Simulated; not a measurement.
# Preparing SiO2 (P3_121) as a host crystal, part 3 of 3

Aim: the runs on the perfect crystal SiO2 (P3_121) that a defect calculation needs first.

Plane-wave PAW DFT, r2SCAN; relaxation of the host's cell and atoms (the session's first sound run).

So far: The structure; Host cell relaxation; Primitive cell on a dense mesh; Self-consistent run; Defect free supercell relaxed from its symmetric sites.

## 6. Defect free supercell relaxed from displaced atoms

This step: plane-wave PAW DFT, r2SCAN; relaxation of the defect-free supercell from random displacements, a test of the host's stability.

Contents of pristine.rattled/input.yaml:

```yaml
crystal:
  lattice:
    - [9.8419366513, 0.0, 0.0]
    - [-4.9209683257, 8.5233671625, 0.0]
    - [0.0, 0.0, 10.8327795334]
  atoms:
    - { symbol: Si, position: [0.2655037069, 0.2655037069, 0.0] }
    - { symbol: Si, position: [0.0, 0.2344962931, 0.3333333334] }
    - { symbol: Si, position: [0.2344962931, 0.0, 0.1666666666] }
    - { symbol: O, position: [0.134503112, 0.2066161586, 0.3923057074] }
    - { symbol: O, position: [0.2933838414, 0.4278869534, 0.058972374] }
    - { symbol: O, position: [0.0721130466, 0.365496888, 0.2256390407] }
    - { symbol: O, position: [0.2066161586, 0.134503112, 0.1076942926] }
    - { symbol: O, position: [0.365496888, 0.0721130466, 0.2743609593] }
    - { symbol: O, position: [0.4278869534, 0.2933838414, 0.441027626] }
    - { symbol: Si, position: [0.2655037069, 0.2655037069, 0.5] }
    - { symbol: Si, position: [0.0, 0.2344962931, 0.8333333333] }
    - { symbol: Si, position: [0.2344962931, 0.0, 0.6666666666] }
    - { symbol: O, position: [0.134503112, 0.2066161586, 0.8923057074] }
    - { symbol: O, position: [0.2933838414, 0.4278869534, 0.558972374] }
    - { symbol: O, position: [0.0721130466, 0.365496888, 0.7256390407] }
    - { symbol: O, position: [0.2066161586, 0.134503112, 0.6076942926] }
    - { symbol: O, position: [0.365496888, 0.0721130466, 0.7743609593] }
    - { symbol: O, position: [0.4278869534, 0.2933838414, 0.941027626] }
    - { symbol: Si, position: [0.2655037069, 0.7655037069, 0.0] }
    - { symbol: Si, position: [0.0, 0.7344962931, 0.3333333334] }
    - { symbol: Si, position: [0.2344962931, 0.5, 0.1666666666] }
    - { symbol: O, position: [0.134503112, 0.7066161586, 0.3923057074] }
    - { symbol: O, position: [0.2933838414, 0.9278869534, 0.058972374] }
    - { symbol: O, position: [0.0721130466, 0.865496888, 0.2256390407] }
    - { symbol: O, position: [0.2066161586, 0.634503112, 0.1076942926] }
    - { symbol: O, position: [0.365496888, 0.5721130465, 0.2743609593] }
    - { symbol: O, position: [0.4278869534, 0.7933838414, 0.441027626] }
    - { symbol: Si, position: [0.2655037069, 0.7655037069, 0.5] }
    - { symbol: Si, position: [0.0, 0.7344962931, 0.8333333333] }
    - { symbol: Si, position: [0.2344962931, 0.5, 0.6666666666] }
    - { symbol: O, position: [0.134503112, 0.7066161586, 0.8923057074] }
    - { symbol: O, position: [0.2933838414, 0.9278869534, 0.558972374] }
    - { symbol: O, position: [0.0721130466, 0.865496888, 0.7256390407] }
    - { symbol: O, position: [0.2066161586, 0.634503112, 0.6076942926] }
    - { symbol: O, position: [0.365496888, 0.5721130465, 0.7743609593] }
    - { symbol: O, position: [0.4278869534, 0.7933838414, 0.941027626] }
    - { symbol: Si, position: [0.7655037069, 0.2655037069, 0.0] }
    - { symbol: Si, position: [0.5, 0.2344962931, 0.3333333334] }
    - { symbol: Si, position: [0.7344962931, 0.0, 0.1666666666] }
    - { symbol: O, position: [0.634503112, 0.2066161586, 0.3923057074] }
    - { symbol: O, position: [0.7933838414, 0.4278869534, 0.058972374] }
    - { symbol: O, position: [0.5721130465, 0.365496888, 0.2256390407] }
    - { symbol: O, position: [0.7066161586, 0.134503112, 0.1076942926] }
    - { symbol: O, position: [0.865496888, 0.0721130466, 0.2743609593] }
    - { symbol: O, position: [0.9278869534, 0.2933838414, 0.441027626] }
    - { symbol: Si, position: [0.7655037069, 0.2655037069, 0.5] }
    - { symbol: Si, position: [0.5, 0.2344962931, 0.8333333333] }
    - { symbol: Si, position: [0.7344962931, 0.0, 0.6666666666] }
    - { symbol: O, position: [0.634503112, 0.2066161586, 0.8923057074] }
    - { symbol: O, position: [0.7933838414, 0.4278869534, 0.558972374] }
    - { symbol: O, position: [0.5721130465, 0.365496888, 0.7256390407] }
    - { symbol: O, position: [0.7066161586, 0.134503112, 0.6076942926] }
    - { symbol: O, position: [0.865496888, 0.0721130466, 0.7743609593] }
    - { symbol: O, position: [0.9278869534, 0.2933838414, 0.941027626] }
    - { symbol: Si, position: [0.7655037069, 0.7655037069, 0.0] }
    - { symbol: Si, position: [0.5, 0.7344962931, 0.3333333334] }
    - { symbol: Si, position: [0.7344962931, 0.5, 0.1666666666] }
    - { symbol: O, position: [0.634503112, 0.7066161586, 0.3923057074] }
    - { symbol: O, position: [0.7933838414, 0.9278869534, 0.058972374] }
    - { symbol: O, position: [0.5721130465, 0.865496888, 0.2256390407] }
    - { symbol: O, position: [0.7066161586, 0.634503112, 0.1076942926] }
    - { symbol: O, position: [0.865496888, 0.5721130465, 0.2743609593] }
    - { symbol: O, position: [0.9278869534, 0.7933838414, 0.441027626] }
    - { symbol: Si, position: [0.7655037069, 0.7655037069, 0.5] }
    - { symbol: Si, position: [0.5, 0.7344962931, 0.8333333333] }
    - { symbol: Si, position: [0.7344962931, 0.5, 0.6666666666] }
    - { symbol: O, position: [0.634503112, 0.7066161586, 0.8923057074] }
    - { symbol: O, position: [0.7933838414, 0.9278869534, 0.558972374] }
    - { symbol: O, position: [0.5721130465, 0.865496888, 0.7256390407] }
    - { symbol: O, position: [0.7066161586, 0.634503112, 0.6076942926] }
    - { symbol: O, position: [0.865496888, 0.5721130465, 0.7743609593] }
    - { symbol: O, position: [0.9278869534, 0.7933838414, 0.941027626] }
basis:
  ecutwfc: 500
  xc_grid: 2
hamiltonian:
  xc: r2scan
kpoints:
  mp_grid: { grid: [1, 1, 1], shift: [0.25, 0.25, 0.25] }
scf:
  occupations: { method: fermi_dirac, width: 0.01 }
  max_iter: 80
output:
  forces: true
relax:
  f_tol: 0.01
  max_steps: 120
  random_displacement: { amplitude: 0.08, seed: 4881 }
checkpoint:
  write: "../pristine.rattled.run"
  compress: false
  write_wavefunctions: false
  write_every: 100000
```

Started as:

```
dft run input.yaml --threads 4 --pin off --max-ram 7536MiB --backend cpu --events-out ev --progress --plain --runs-dir out
```

Numbers of over 12 decimals in the logs are rounded to 6 here.

The program printed:

```text
[...]
Crystal: 72 atoms, lattice volume = 908.723 Å³
Basis set: ecut = 500 eV, 23025 PW (Γ), exchange–correlation on 144×144×160 points (8 copies of the dense FFT grid, shifted against one another)
Bands: 264, of which v1, the nominal top of the filled ones, is band 192 counted from 1 (191 counted from 0)
Symmetry: 1 space group operations
k-points: 1
[...]
SCF iter   1: F=—  HF=-42712.078272 eV  |F-HF|=—  |Δ(HF+E_count)|=         —  Δρ=7.26e-3  dr2=4.95e-1  dr2_τ=6.52e0  ethr=1.77e-3  ⟨swp⟩=6.0  Hψ=1178  notcnv=0  defer=39
[...]
SCF iter   7: F=-42714.060074 eV  HF=-42714.060074 eV  |F-HF|=2.24e-7  |Δ(HF+E_count)|=   1.11e-6  Δρ=7.88e-6  dr2=5.51e-7  dr2_τ=4.08e-8  ethr=6.51e-10  ⟨swp⟩=3.0  Hψ=806  notcnv=0
SCF 1 converged in 7 iterations: F = -42714.060074 eV  dr2 = 5.51e-7
[...]
relax step   1: F+E_penalty+E_count = -42714.06007408 eV  Δ(F+E_penalty+E_count) = +0.000e0 eV  max|allowed force component| = 7.686e0 eV/Å  Δτ_max = 0.0000 Å  (7 SCF iters, dr2 threshold 2.50e-6 eV, accepted)
[...]
relax step   2: F+E_penalty+E_count = -42719.17781689 eV  Δ(F+E_penalty+E_count) = -5.118e0 eV  max|allowed force component| = 3.985e0 eV/Å  Δτ_max = 0.0576 Å  (6 SCF iters, dr2 threshold 1.00e-4 eV, accepted)
relax step   3: F+E_penalty+E_count = -42722.32771507 eV  Δ(F+E_penalty+E_count) = -3.150e0 eV  max|allowed force component| = 6.705e-2 eV/Å  Δτ_max = 0.0798 Å  (6 SCF iters, dr2 threshold 1.00e-4 eV, accepted)
relax step   4: F+E_penalty+E_count = -42722.33493316 eV  Δ(F+E_penalty+E_count) = -7.218e-3 eV  max|allowed force component| = 4.589e-3 eV/Å  Δτ_max = 0.0308 Å  (8 SCF iters, dr2 threshold 2.81e-7 eV, accepted)
[...]
SCF iter   2: F=-42722.334933 eV  HF=-42722.334933 eV  |F-HF|=1.56e-9  |Δ(HF+E_count)|=   3.13e-9  Δρ=8.02e-7  dr2=4.54e-9  dr2_τ=3.29e-10  ethr=3.34e-12  ⟨swp⟩=2.0  Hψ=418  notcnv=0
SCF 5 converged in 2 iterations: F = -42722.334933 eV  dr2 = 4.54e-9
relax step   5: F+E_penalty+E_count = -42722.33493316 eV  Δ(F+E_penalty+E_count) = -8.731e-10 eV  max|allowed force component| = 4.590e-3 eV/Å  Δτ_max = 0.0000 Å  (2 SCF iters, accepted)
[...]
SCF iter   2: F=-42722.334933 eV  HF=-42722.334933 eV  |F-HF|=8.15e-10  |Δ(HF+E_count)|=   1.26e-9  Δρ=4.59e-7  dr2=1.73e-9  dr2_τ=1.06e-10  ethr=1.17e-12  ⟨swp⟩=2.0  Hψ=460  notcnv=0
SCF 6 converged in 2 iterations: F = -42722.334933 eV  dr2 = 1.73e-9
SCF converged after 2 iterations
Free energy (F): -42722.334933 eV
[...]
Internal energy: -42722.334933 eV  (E = F + TS)
E sigma→0 (E₀):  -42722.334933 eV
Fermi energy:    5.732832 eV
[...]
--- Forces (eV/Å), atoms counted from 1 ---
  atom   1  Si     0.00123947     0.00136894     0.00146121
  atom   2  Si     0.00128652     0.00175313     0.00083092
  atom   3  Si     0.00204939     0.00181251    -0.00362944
  atom   4  O     -0.00105833    -0.00237651    -0.00218499
  atom   5  O      0.00193812    -0.00048934     0.00196472
  atom   6  O      0.00012574    -0.00159137     0.00057917
  atom   7  O     -0.00100213    -0.00401434     0.00115737
  atom   8  O     -0.00143147    -0.00033118    -0.00066952
  atom   9  O     -0.00063736     0.00072807    -0.00177234
  atom  10  Si    -0.00073866     0.00065172     0.00005516
  atom  11  Si    -0.00069795     0.00413840     0.00223985
  atom  12  Si     0.00101686     0.00266998    -0.00274302
  atom  13  O     -0.00294943    -0.00025329    -0.00262792
  atom  14  O      0.00178600     0.00123612    -0.00062631
  atom  15  O     -0.00015802    -0.00419690     0.00065217
  atom  16  O      0.00027613    -0.00287572     0.00282891
  atom  17  O     -0.00407909    -0.00083716     0.00117878
  atom  18  O      0.00080079     0.00294653     0.00023693
  atom  19  Si     0.00002998     0.00167819     0.00084643
  atom  20  Si     0.00185670     0.00321176     0.00166605
  atom  21  Si    -0.00065739     0.00172222    -0.00259170
  atom  22  O     -0.00049206    -0.00004574    -0.00231785
  atom  23  O      0.00294220     0.00042819    -0.00124015
  atom  24  O      0.00074865    -0.00327397     0.00183326
  atom  25  O     -0.00047176    -0.00397448     0.00141276
  atom  26  O     -0.00226573    -0.00018425    -0.00070062
  atom  27  O      0.00173051     0.00175871     0.00107383
  atom  28  Si     0.00201341     0.00243816     0.00082510
  atom  29  Si     0.00461676     0.00115286     0.00171578
  atom  30  Si    -0.00047985     0.00332337    -0.00245080
  atom  31  O     -0.00069617     0.00048037    -0.00348504
  atom  32  O      0.00079499     0.00160837     0.00032787
  atom  33  O     -0.00061986    -0.00196595     0.00097550
  atom  34  O     -0.00045811    -0.00130731     0.00305429
  atom  35  O     -0.00244486    -0.00023689    -0.00099516
  atom  36  O      0.00218008    -0.00110557     0.00096028
  atom  37  Si     0.00119977     0.00025632     0.00194469
  atom  38  Si    -0.00007202     0.00050308     0.00291533
  atom  39  Si     0.00076432     0.00131439    -0.00149546
  atom  40  O     -0.00127619     0.00094179    -0.00005211
[...]
atom  61  O      0.00065995    -0.00091061     0.00202940
  atom  62  O     -0.00332490    -0.00106659    -0.00140616
  atom  63  O     -0.00012541     0.00057945    -0.00004996
  atom  64  Si    -0.00105904    -0.00160504     0.00115575
  atom  65  Si     0.00208126     0.00103874     0.00191071
  atom  66  Si     0.00037443     0.00085777    -0.00137379
  atom  67  O      0.00044551    -0.00012824    -0.00379136
  atom  68  O      0.00243879    -0.00067087    -0.00084690
  atom  69  O     -0.00134322    -0.00388556     0.00228879
  atom  70  O      0.00075099    -0.00347648     0.00067300
  atom  71  O     -0.00350162    -0.00137610    -0.00042413
  atom  72  O      0.00033980     0.00298939    -0.00043344
  max |Σ_I F_I| component: 1.93e-3 eV/Å
--- Relaxed structure (5 steps of the walk, 5 accepted, 0 SCFs on fresh bases) ---
  F+E_penalty+E_count = -42722.33493316 eV   max|allowed force component| = 4.590e-3 eV/Å
  atoms:
    - { symbol: Si, position: [0.267321, 0.265936, 0.000720] }
    - { symbol: Si, position: [0.001885, 0.235254, 0.334038] }
    - { symbol: Si, position: [0.236068, 0.000443, 0.167480] }
    - { symbol: O, position: [0.136373, 0.207370, 0.393043] }
    - { symbol: O, position: [0.295295, 0.428498, 0.059424] }
    - { symbol: O, position: [0.073993, 0.365953, 0.226113] }
    - { symbol: O, position: [0.208542, 0.135267, 0.108687] }
    - { symbol: O, position: [0.366986, 0.072243, 0.275266] }
    - { symbol: O, position: [0.429735, 0.293716, 0.441763] }
    - { symbol: Si, position: [0.267369, 0.265907, 0.500739] }
    - { symbol: Si, position: [0.001761, 0.234766, 0.834083] }
    - { symbol: Si, position: [0.236126, 0.000193, 0.667315] }
    - { symbol: O, position: [0.136206, 0.206817, 0.893091] }
    - { symbol: O, position: [0.295510, 0.428295, 0.559896] }
    - { symbol: O, position: [0.073900, 0.365612, 0.726274] }
    - { symbol: O, position: [0.208281, 0.134704, 0.608302] }
    - { symbol: O, position: [0.367224, 0.072383, 0.774944] }
    - { symbol: O, position: [0.429587, 0.293582, 0.941678] }
    - { symbol: Si, position: [0.267212, 0.766126, 0.000677] }
    - { symbol: Si, position: [0.001531, 0.734817, 0.333977] }
    - { symbol: Si, position: [0.236454, 0.500508, 0.167249] }
    - { symbol: O, position: [0.136030, 0.706854, 0.392846] }
    - { symbol: O, position: [0.294855, 0.928432, 0.059636] }
    - { symbol: O, position: [0.073587, 0.865858, 0.226286] }
    - { symbol: O, position: [0.208833, 0.635261, 0.108456] }
    - { symbol: O, position: [0.367354, 0.572366, 0.275035] }
    - { symbol: O, position: [0.429418, 0.793633, 0.441588] }
    - { symbol: Si, position: [0.267001, 0.765633, 0.500567] }
    - { symbol: Si, position: [0.001525, 0.734728, 0.834056] }
    - { symbol: Si, position: [0.236248, 0.500308, 0.667392] }
    - { symbol: O, position: [0.135961, 0.706831, 0.893149] }
    - { symbol: O, position: [0.294929, 0.927983, 0.559638] }
    - { symbol: O, position: [0.073762, 0.865720, 0.726350] }
    - { symbol: O, position: [0.208108, 0.634537, 0.608195] }
    - { symbol: O, position: [0.367050, 0.572748, 0.775210] }
    - { symbol: O, position: [0.429649, 0.794502, 0.941456] }
    - { symbol: Si, position: [0.767249, 0.265862, 0.000579] }
    - { symbol: Si, position: [0.501700, 0.234686, 0.334043] }
    - { symbol: Si, position: [0.736315, 0.000477, 0.167467] }
    - { symbol: O, position: [0.636289, 0.206855, 0.392942] }
    - { symbol: O, position: [0.795067, 0.428196, 0.059619] }
    - { symbol: O, position: [0.573694, 0.365504, 0.226203] }
    - { symbol: O, position: [0.708299, 0.134756, 0.108213] }
    - { symbol: O, position: [0.867104, 0.072833, 0.275306] }
    - { symbol: O, position: [0.929949, 0.294469, 0.441654] }
    - { symbol: Si, position: [0.767398, 0.266177, 0.500615] }
    - { symbol: Si, position: [0.501707, 0.234794, 0.833905] }
    - { symbol: Si, position: [0.736390, 0.000583, 0.667334] }
    - { symbol: O, position: [0.636354, 0.207060, 0.892792] }
    - { symbol: O, position: [0.794879, 0.428512, 0.559410] }
    - { symbol: O, position: [0.573695, 0.365813, 0.726198] }
    - { symbol: O, position: [0.708875, 0.135374, 0.608458] }
    - { symbol: O, position: [0.867102, 0.072340, 0.775263] }
    - { symbol: O, position: [0.929723, 0.293862, 0.941695] }
    - { symbol: Si, position: [0.767089, 0.765885, 0.000790] }
    - { symbol: Si, position: [0.501749, 0.734820, 0.334019] }
    - { symbol: Si, position: [0.736020, 0.500206, 0.167280] }
    - { symbol: O, position: [0.636232, 0.707026, 0.393133] }
    - { symbol: O, position: [0.795484, 0.928333, 0.060002] }
    - { symbol: O, position: [0.573924, 0.865813, 0.226321] }
    - { symbol: O, position: [0.707990, 0.634613, 0.108307] }
    - { symbol: O, position: [0.866938, 0.572459, 0.275037] }
    - { symbol: O, position: [0.929612, 0.793779, 0.441773] }
    - { symbol: Si, position: [0.767312, 0.766071, 0.500782] }
    - { symbol: Si, position: [0.501667, 0.735250, 0.833954] }
    - { symbol: Si, position: [0.736096, 0.500456, 0.667321] }
    - { symbol: O, position: [0.636050, 0.707370, 0.893152] }
    - { symbol: O, position: [0.795363, 0.928605, 0.559591] }
    - { symbol: O, position: [0.573858, 0.865953, 0.726032] }
    - { symbol: O, position: [0.708430, 0.635246, 0.608640] }
    - { symbol: O, position: [0.867073, 0.572320, 0.775057] }
    - { symbol: O, position: [0.929345, 0.793593, 0.941697] }
```

It took 64 s on 4 threads of Arm Neoverse V2, shared host; peak memory 1.9 GiB; 4.1 min of CPU time.

Relaxation path:

| step | energy less that of the first step (eV) | largest force component (eV/Å) |
| --- | --- | --- |
| 1 | 0.0000 | 7.6856 |
| 2 | -5.1177 | 3.9853 |
| 3 | -8.2676 | 0.0670 |
| 4 | -8.2749 | 0.0046 |
| 5 | -8.2749 | 0.0046 |

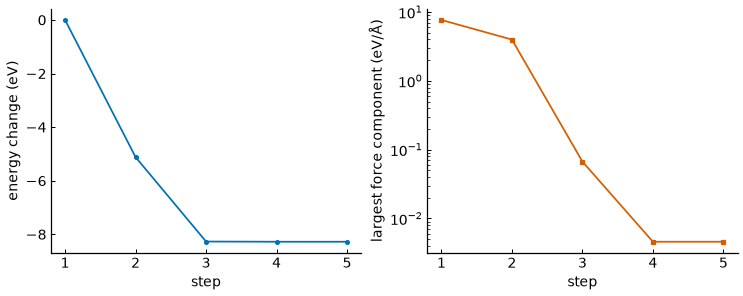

Energy and largest force along the relaxation.

The relaxation ends 115 meV an atom lower than the displaced start, with a largest force component of 0.0046 eV/Å.

## 7. Outcome

```
primitive cell vectors, lengths                                      : 4.921, 4.921, 5.416 Å
supercell relaxed in its symmetry less the displaced and relaxed one : 0.000 eV
energy an atom at one point at (¼, ¼, ¼) less that on the dense mesh : 0.000 eV
```

**Reading.** Step 6: The energy fell by 8.275 eV from the randomly displaced start; against the sites as typed, O36 ends farthest off, by 0.01 Å, once the mean shift is taken out. The displaced cell ends within 0.01 eV of the symmetric one relaxed in its symmetry, so no lower structure shows in this supercell. All at zero temperature.

[Logs are printed without paths, hosts, clocks, repeated set-up lines and the standing remarks that a program may print on its own settings, such as how far it seeks lower states.]

[Hosts, paths, dates, database ids (printed as entryN), source tags and the programs' standing remarks are cut or masked in the printed files.]

[Runs of the host that timed out are not shown.]

[For some hosts the program warned that the k-mesh of the response run may be too coarse for force constants and the static dielectric constant; such warnings are not always shown.]
